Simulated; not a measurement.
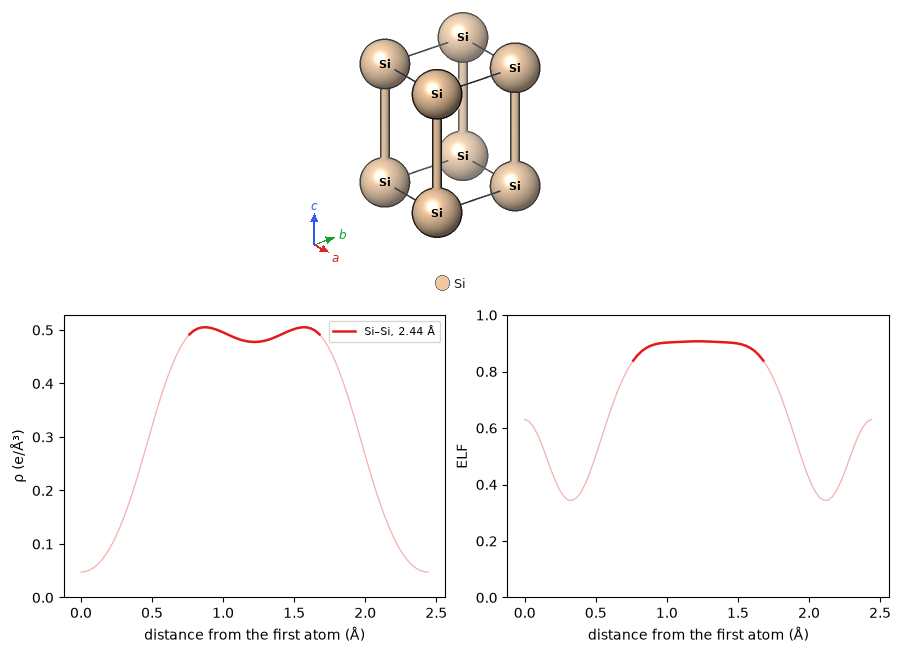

*Si. Valence pseudo-density and electron localisation function along straight lines between neighbouring atoms. Thin, pale parts lie inside the atomic spheres. The structure is drawn too.*

Space group P6/mmm; a structure from a database of computed crystals, not necessarily the ambient phase; computed pressure about 4 GPa in this cell.

Method: Kohn-Sham DFT of a periodic cell, PBE, built-in PAW.

In a PAW calculation such maps are meaningful between the atoms, not at the nuclei.

```
Si
1.0
     2.62054    0.00000    0.00000
    -1.31027    2.26946    0.00000
     0.00000    0.00000    2.44169
Si
1
Cartesian
  0.0000 0.0000 0.0000
```

### What can be read from the curves?

Si–Si (2.44 Å): the density is about 0.48 e/Å³ at the midpoint; the ELF peaks at about 0.90 between the atoms.

Time and hardware: the PBE single point behind this took 0.61 s of wall time on 2 threads of Arm Neoverse V2, with a peak memory of 0.25 GiB. The host was shared with other jobs. The program was a development build.
